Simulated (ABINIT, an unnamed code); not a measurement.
## SnS2 (P6_3mc): changed settings of a GW run in ABINIT

What do changed inputs do to GW on SnS2 (P6_3mc)?

Calculated with ABINIT 10.8.3; PBEsol and many-body steps on it, plane waves.

**1. Set-up**

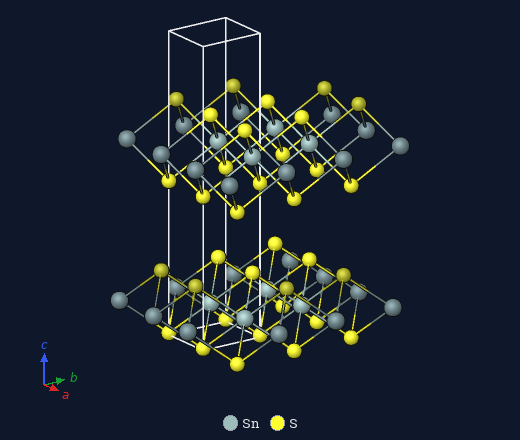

The starting structure, seen slightly off an axis (tin teal, sulfur yellow). 2×2×1 cells are drawn. Some periodic images of atoms are drawn too.

Structure file:

```cif
data_structure
_symmetry_space_group_name_H-M 'P6_3mc'
_symmetry_Int_Tables_number 186
_cell_length_a 3.6758
_cell_length_b 3.6758
_cell_length_c 12.3389
_cell_angle_alpha 90.000
_cell_angle_beta 90.000
_cell_angle_gamma 120.000
_cell_volume 144.39
loop_
_atom_site_label
_atom_site_type_symbol
_atom_site_symmetry_multiplicity
_atom_site_Wyckoff_symbol
_atom_site_fract_x
_atom_site_fract_y
_atom_site_fract_z
_atom_site_occupancy
Sn1 Sn 2 b 0.33333 0.66667 0.62500 1
S1 S 2 b 0.66667 0.33333 0.74340 1
S2 S 2 a 0.00000 0.00000 0.00659 1
```

The cell and positions are those that the Materials Project relaxed with its own functionals (PBE, PBE+U or r2SCAN), kept fixed. This is not the form that SnS2 usually takes at ambient conditions.

**2. Screening, 3×3×1 mesh, 304 bands, screening to 141.5 eV**

This step: ABINIT 10.8.3; RPA screening on PBEsol, plane waves, norm-conserving pseudopotentials.

The RPA dielectric matrix is built and inverted for each q.

Contents of run.abi:

```
acell 3*1.0 Angstrom
rprim 
  3.675846880480 -0.000000000020 0.000000000000
  -1.837923440222 3.183376778928 0.000000000000
  0.000000000000 0.000000000000 12.338948620000
ntypat 2
znucl 50 16
natom 6
typat 1 1 2 2 2 2
xred 
  0.333333333333 0.666666666667 0.625000000000
  0.666666666667 0.333333333333 0.125000000000
  0.666666666667 0.333333333333 0.743404120000
  0.333333333333 0.666666666667 0.243404120000
  0.000000000000 0.000000000000 0.006587810000
  0.000000000000 0.000000000000 0.506587810000
pp_dirpath "pseudos"
pseudos "Sn.upf, S.upf"
ecut 38
ngkpt 3 3 1
nshiftk 1
shiftk 0 0 0
kptopt 1
chksymbreak 0
istwfk *1
occopt 1
irdwfk 1
optdriver 3
nband 304
ecuteps 5.2
inclvkb 2
awtr 1
symchi 1
indata_prefix "in"
outdata_prefix "out"
tmpdata_prefix "tmp"
```

The run is started by

```
> OMP_NUM_THREADS=1 mpirun -n 8 abinit run.abi > log
```

Log:

```text
.Version 10.8.3 of ABINIT. v10.8.2 released Aug 2026.

 Symmetries : space group P6_3 m c (#186); Bravais hP (primitive hexag.)
[... echo of the input left out ...]
== DATASET  1 ==================================================================
-   mpi_nproc: 8, omp_nthreads: 1 (-1 if OMP is not activated)

--- !DatasetInfo
iteration_state: {dtset: 1, }
dimensions: {natom: 6, nkpt: 3, mband: 304, nsppol: 1, nspinor: 1, nspden: 1, mpw: 11033, }
cutoff_energies: {ecut:  38.0, pawecutdg:  -1.0, }
electrons: {nelect:   6.80000000E+01, charge:   0.00000000E+00, occopt:   1.00000000E+00, tsmear:   1.00000000E-02, }

 SCREENING: Calculation of the susceptibility and dielectric matrices

 Based on a program developped by R.W. Godby, V. Olevano, G. Onida, and L. Reining.
 Incorporated in ABINIT by V. Olevano, G.-M. Rignanese, and M. Torrent.
.Using double precision arithmetic ; gwpc =  8

[... cell and pseudopotentials left out ...]
--------------------------------------------------------------------------------

 ==== K-mesh for the wavefunctions ====
 Number of points in the irreducible wedge :     3
[... list of points left out ...]
 Together with 12 symmetry operations and time-reversal symmetry
 yields     9 points in the full Brillouin Zone.

 ==== Q-mesh for the screening function ====
 Number of points in the irreducible wedge :     3
[... list of points left out ...]
 Together with 12 symmetry operations and time-reversal symmetry
 yields     9 points in the full Brillouin Zone.

 setmesh: FFT mesh size selected  =    24x   24x   90
          total number of points  =        51840

 vcoul_init : cutoff-mode = AUXILIARY_FUNCTION
 q-points for optical limit:   1
     1)      0.000010    0.000020    0.000030

- screening: taking advantage of time-reversal symmetry
- Maximum band index for partially occupied states nbvw = 34
- Remaining bands to be divided among processors   nbcw = 270
- Number of bands treated by each node ~33

 Number of electrons calculated from density =   68.0000; Expected =   68.0000
 average of density, n =  0.069789
 r_s =    1.5067
 omega_plasma =   25.4830 [eV]

 calculating chi0 at frequencies [eV] :
  1    0.000000E+00    0.000000E+00
  2    0.000000E+00    2.548296E+01

--------------------------------------------------------------------------------
  q-point number  1        q = ( 0.000000, 0.000000, 0.000000) [r.l.u.]
--------------------------------------------------------------------------------
[... chi0 elements left out ...]
 For q-point:  0.000010 0.000020 0.000030
  dielectric constant =  12.3486
  dielectric constant without local fields =  13.9419

  Average fulfillment of the sum rule on Im[epsilon] for q-point    1 :     73.71  [%]
[... wings left out ...]
  q-point number  2        q = ( 0.333333, 0.000000, 0.000000) [r.l.u.]
--------------------------------------------------------------------------------
[... chi0 elements left out ...]
  Average fulfillment of the sum rule on Im[epsilon] for q-point    2 :     72.39  [%]

 [... 1 further q-points ...]
```

Run time: 2.1 min. Hardware: 8 MPI ranks of Arm Neoverse N1, shared host; peak memory 2.8 GiB.

This step gave:

```
ε∞ with local fields, on this mesh, along the program's q direction : 12.35
the same without local fields                                       : 13.94
plasma frequency                                                    : 25.48 eV
plane waves in the screening matrix                                 : 575
```

Local fields lower ε∞ by 11 %. On a Γ-centred mesh this coarse the value itself is usually too large, while a short band sum pulls it down.

**3. Base**

The self-energy is evaluated for the states that the input lists, and the levels follow from it, in one-shot runs by the linearised quasiparticle equation.

This step: G0W0 on PBEsol, plane waves, norm-conserving pseudopotentials.

Edit run.abi of step 2 so:

```diff
@@ -27,8 +27,17 @@
 irdwfk 1
-optdriver 3
+optdriver 4
 nband 304
+gwcalctyp 0
+ecutsigx 38
+symsigma 1
+nkptgw 2
+kptgw 
+  0.0000000000 0.0000000000 0.0000000000
+  0.3333333333 0.0000000000 0.0000000000
+bdgw 
+  32 36
+  33 36
 ecuteps 5.2
-inclvkb 2
-awtr 1
-symchi 1
+irdscr 1
+ppmodel 1
 indata_prefix "in"
```

Log:

```text
.Version 10.8.3 of ABINIT. v10.8.2 released Aug 2026.

 Symmetries : space group P6_3 m c (#186); Bravais hP (primitive hexag.)
[... echo of the input left out ...]
== DATASET  1 ==================================================================
-   mpi_nproc: 8, omp_nthreads: 1 (-1 if OMP is not activated)

--- !DatasetInfo
iteration_state: {dtset: 1, }
dimensions: {natom: 6, nkpt: 3, mband: 304, nsppol: 1, nspinor: 1, nspden: 1, mpw: 11033, }
cutoff_energies: {ecut:  38.0, pawecutdg:  -1.0, }
electrons: {nelect:   6.80000000E+01, charge:   0.00000000E+00, occopt:   1.00000000E+00, tsmear:   1.00000000E-02, }

 SIGMA: Calculation of the GW corrections

 Based on a program developped by R.W. Godby, V. Olevano, G. Onida, and L. Reining.
 Incorporated in ABINIT by V. Olevano, G.-M. Rignanese, and M. Torrent.
.Using double precision arithmetic ; gwpc =  8

[... cell and pseudopotentials left out ...]
--------------------------------------------------------------------------------

 ==== K-mesh for the wavefunctions ====
 Number of points in the irreducible wedge :     3
[... list of points left out ...]
 Together with 12 symmetry operations and time-reversal symmetry
 yields     9 points in the full Brillouin Zone.

 ==== Q-mesh for screening function ====
 Number of points in the irreducible wedge :     3
[... list of points left out ...]
 Together with 12 symmetry operations and time-reversal symmetry
 yields     9 points in the full Brillouin Zone.

 vcoul_init : cutoff-mode = AUXILIARY_FUNCTION
 q-points for optical limit:   1
     1)      0.000010    0.000020    0.000030
 setmesh: FFT mesh size selected  =    45x   45x  144
          total number of points  =       291600

 Number of electrons calculated from density =   68.0000; Expected =   68.0000
 average of density, n =  0.069789
 r_s =    1.5067
 omega_plasma =   25.4830 [eV]

 === KS Band Gaps ===
  >>>> For spin  1
   Minimum direct gap =   1.9581 [eV], located at k-point      :   0.0000  0.0000  0.0000
   Fundamental gap    =   1.9007 [eV], Top of valence bands at :   0.0000  0.0000  0.0000
                                       Bottom of conduction at :   0.3333  0.0000  0.0000
 SIGMA fundamental parameters:
 PLASMON POLE MODEL  1
 number of plane-waves for SigmaX                11033
 number of plane-waves for SigmaC and W            575
 number of plane-waves for wavefunctions         11033
 number of bands                                   304
 number of independent spin polarizations            1
 number of spinorial components                      1
 number of k-points in IBZ                           3
 number of q-points in IBZ                           3
 number of symmetry operations                      12
 number of k-points in BZ                            9
 number of q-points in BZ                            9
 number of frequencies for dSigma/dE                 9
 frequency step for dSigma/dE [eV]                0.25
 number of omega for Sigma on real axis              0
 max omega for Sigma on real axis  [eV]           0.00
 zcut for avoiding poles [eV]                     0.10

 EPSILON^-1 parameters (SCR file):
 dimension of the eps^-1 matrix on file            575
 dimension of the eps^-1 matrix used               575
 number of plane-waves for wavefunctions         11033
 number of bands                                   304
 number of q-points in IBZ                           3
 number of frequencies                               2
 number of real frequencies                          1
 number of imag frequencies                          1

 matrix elements of self-energy operator (all in [eV])

 Perturbative Calculation

--- !SelfEnergy_ee
iteration_state: {dtset: 1, }
kpoint     : [   0.000,    0.000,    0.000, ]
spin       : 1
KS_gap     :    1.958
QP_gap     :    3.035
Delta_QP_KS:    1.077
data: !SigmaeeData |
     Band     E0 <VxcDFT>   SigX SigC(E0)      Z dSigC/dE  Sig(E)    E-E0       E
       32   3.733 -13.600 -16.567   2.137   0.764  -0.309 -14.234  -0.634   3.099
       33   3.733 -13.600 -16.567   2.137   0.764  -0.309 -14.234  -0.634   3.099
       34   3.833 -13.191 -16.329   2.228   0.763  -0.310 -13.886  -0.695   3.138
       35   5.791 -12.841  -8.712  -3.647   0.792  -0.262 -12.458   0.382   6.173
       36   6.769 -13.733  -9.378  -3.767   0.785  -0.275 -13.272   0.461   7.230

--- !SelfEnergy_ee
iteration_state: {dtset: 1, }
kpoint     : [   0.333,    0.000,    0.000, ]
spin       : 1
KS_gap     :    1.982
QP_gap     :    3.021
Delta_QP_KS:    1.040
data: !SigmaeeData |
     Band     E0 <VxcDFT>   SigX SigC(E0)      Z dSigC/dE  Sig(E)    E-E0       E
       33   3.705 -13.124 -16.233   2.204   0.764  -0.308 -13.816  -0.691   3.014
       34   3.752 -13.474 -16.427   2.110   0.764  -0.309 -14.118  -0.645   3.107
       35   5.733 -12.635  -8.694  -3.440   0.790  -0.266 -12.239   0.395   6.129
       36   5.996 -12.763  -8.698  -3.540   0.789  -0.267 -12.349   0.414   6.410

== END DATASET(S) ==============================================================
================================================================================

 -outvars: echo values of variables after computation  --------
           etotal      0.0000000000E+00
            nband         304
             nkpt           3
          spgroup         186
 [... the other variables as echoed above ...]

 Calculation completed.
```

Elapsed: 52 s, on 8 MPI ranks; peak memory 2.5 GiB.

Numbers from this step:

```
G0W0 gap on the points computed              : 2.991 eV
starting gap on the mesh                     : 1.901 eV
k of the valence top                         : 0, 0, 0
k of the conduction bottom                   : 0.3333, 0, 0
Z at the valence top                         : 0.763
Z at the conduction bottom                   : 0.79
least direct G0W0 gap on the computed points : 3.022 eV
```

The gap on the mesh goes from 1.90 eV to 2.99 eV, a correction of +1.09 eV.

**4. Smaller part of the screening matrix**

Edit run.abi of step 3 so:

```diff
@@ -39,3 +39,3 @@
   33 36
-ecuteps 5.2
+ecuteps 1.3
 irdscr 1
```

Log:

```text
.Version 10.8.3 of ABINIT. v10.8.2 released Aug 2026.

 Symmetries : space group P6_3 m c (#186); Bravais hP (primitive hexag.)
[... echo of the input left out ...]
== DATASET  1 ==================================================================
-   mpi_nproc: 8, omp_nthreads: 1 (-1 if OMP is not activated)

--- !DatasetInfo
iteration_state: {dtset: 1, }
dimensions: {natom: 6, nkpt: 3, mband: 304, nsppol: 1, nspinor: 1, nspden: 1, mpw: 11033, }
cutoff_energies: {ecut:  38.0, pawecutdg:  -1.0, }
electrons: {nelect:   6.80000000E+01, charge:   0.00000000E+00, occopt:   1.00000000E+00, tsmear:   1.00000000E-02, }

 SIGMA: Calculation of the GW corrections

 Based on a program developped by R.W. Godby, V. Olevano, G. Onida, and L. Reining.
 Incorporated in ABINIT by V. Olevano, G.-M. Rignanese, and M. Torrent.
.Using double precision arithmetic ; gwpc =  8

[... cell and pseudopotentials left out ...]
--------------------------------------------------------------------------------

 ==== K-mesh for the wavefunctions ====
 Number of points in the irreducible wedge :     3
[... list of points left out ...]
 Together with 12 symmetry operations and time-reversal symmetry
 yields     9 points in the full Brillouin Zone.

 ==== Q-mesh for screening function ====
 Number of points in the irreducible wedge :     3
[... list of points left out ...]
 Together with 12 symmetry operations and time-reversal symmetry
 yields     9 points in the full Brillouin Zone.

 vcoul_init : cutoff-mode = AUXILIARY_FUNCTION
 q-points for optical limit:   1
     1)      0.000010    0.000020    0.000030
 setmesh: FFT mesh size selected  =    45x   45x  144
          total number of points  =       291600

 Number of electrons calculated from density =   68.0000; Expected =   68.0000
[...]
number of omega for Sigma on real axis              0
 max omega for Sigma on real axis  [eV]           0.00
 zcut for avoiding poles [eV]                     0.10

 EPSILON^-1 parameters (SCR file):
 dimension of the eps^-1 matrix on file            575
 dimension of the eps^-1 matrix used                65
 number of plane-waves for wavefunctions         11033
 number of bands                                   304
 number of q-points in IBZ                           3
 number of frequencies                               2
 number of real frequencies                          1
 number of imag frequencies                          1

 matrix elements of self-energy operator (all in [eV])

 Perturbative Calculation

--- !SelfEnergy_ee
iteration_state: {dtset: 1, }
kpoint     : [   0.000,    0.000,    0.000, ]
spin       : 1
KS_gap     :    1.958
QP_gap     :    2.870
Delta_QP_KS:    0.912
data: !SigmaeeData |
     Band     E0 <VxcDFT>   SigX SigC(E0)      Z dSigC/dE  Sig(E)    E-E0       E
       32   3.733 -13.600 -16.567   2.632   0.785  -0.273 -13.863  -0.263   3.470
       33   3.733 -13.600 -16.567   2.632   0.785  -0.273 -13.863  -0.263   3.470
       34   3.833 -13.191 -16.329   2.792   0.784  -0.276 -13.463  -0.271   3.561
[...]
--- !SelfEnergy_ee
iteration_state: {dtset: 1, }
kpoint     : [   0.333,    0.000,    0.000, ]
spin       : 1
KS_gap     :    1.982
QP_gap     :    2.924
Delta_QP_KS:    0.943
data: !SigmaeeData |
     Band     E0 <VxcDFT>   SigX SigC(E0)      Z dSigC/dE  Sig(E)    E-E0       E
[...]
35   5.733 -12.635  -8.694  -3.107   0.805  -0.243 -11.963   0.671   6.405
       36   5.996 -12.763  -8.698  -3.188   0.804  -0.243 -12.058   0.706   6.701

== END DATASET(S) ==============================================================
================================================================================

 -outvars: echo values of variables after computation  --------
           etotal      0.0000000000E+00
            nband         304
             nkpt           3
          spgroup         186
 [... the other variables as echoed above ...]

 Calculation completed.
```

Run time: 12 s. Hardware: 8 MPI ranks; peak memory 2.1 GiB.

Numbers from this step:

```yaml
g0w0_gap_on_the_points_computed: 2.844 eV
starting_gap_on_the_mesh: 1.901 eV
k_of_the_valence_top: 0, 0, 0
k_of_the_conduction_bottom: 0.3333, 0, 0
z_at_the_valence_top: 0.784
z_at_the_conduction_bottom: 0.805
least_direct_g0w0_gap_on_the_computed_points: 2.87 eV
```

**5. The runs together**

Times are wall times on 8 MPI ranks of Arm Neoverse N1, shared host, good to a factor of about two. A run's time includes the screening step that it read.

| run | mesh | bands | screening cutoff (eV) | DFT gap (eV) | gap on the mesh (eV) | direct (eV) | ε∞ used | time |
| --- | --- | --- | --- | --- | --- | --- | --- | --- |
| base | 3×3×1 | 304 | 141.5 | 1.901 | 2.991 | 3.022 | 12.35 | 3 min |
| smaller part of the screening matrix | 3×3×1 | 304 | 35.4 | 1.901 | 2.844 | 2.870 | 12.35 | 2.3 min |

**6. Outcome**

| Property | Result |
| --- | --- |
| base | 2.991 eV |
| smaller part of the screening matrix | 2.844 eV |
| known limits | not at the basis limit; no spin-orbit coupling; coarse k mesh |

What this shows: Smaller part of the screening matrix: −0.147 eV against base (keys changed: ecuteps). Bands and cutoff are finite, so the gap is not at the basis limit. The miss can reach some tenths of an eV and take either sign; the mesh is an error of its own. In the G0W0 runs levels were corrected at 2 k points alone, so a gap called «on the mesh» is the least over those, and an edge elsewhere would be missed. A denser mesh or path gives a starting gap of 1.32 eV: the GW mesh misses a band edge, so its gaps are not the fundamental one. The 3×3×1 mesh is coarse for this cell, which bears on the long-range parts of exchange and screening. The many-body steps are scalar-relativistic: spin-orbit coupling is not in them.

[Paths, hosts, dates, memory and timing lines, banners, echoed tables and standing remarks are left out of the program output.]

[Logs are printed without paths, hosts, clocks, repeated set-up lines and the standing remarks that a program may print on its own settings, such as how far it seeks lower states.]

[Runs of the session that timed out or met a known fault of the program may be left out.]

[Hosts, paths, dates, database ids (printed as entryN), source tags and the programs' standing remarks are cut or masked in the printed files.]

[G0W0 gaps are taken among the corrected bands and points alone; a level outside them can change the order at an edge.]

[Where the unnamed code stands beside ABINIT at settings called matched, ABINIT's density can come from a denser mesh and the files from another edition; pairs whose starting gaps differed by over 0.03 eV were left out, so agreement reads better than it is.]
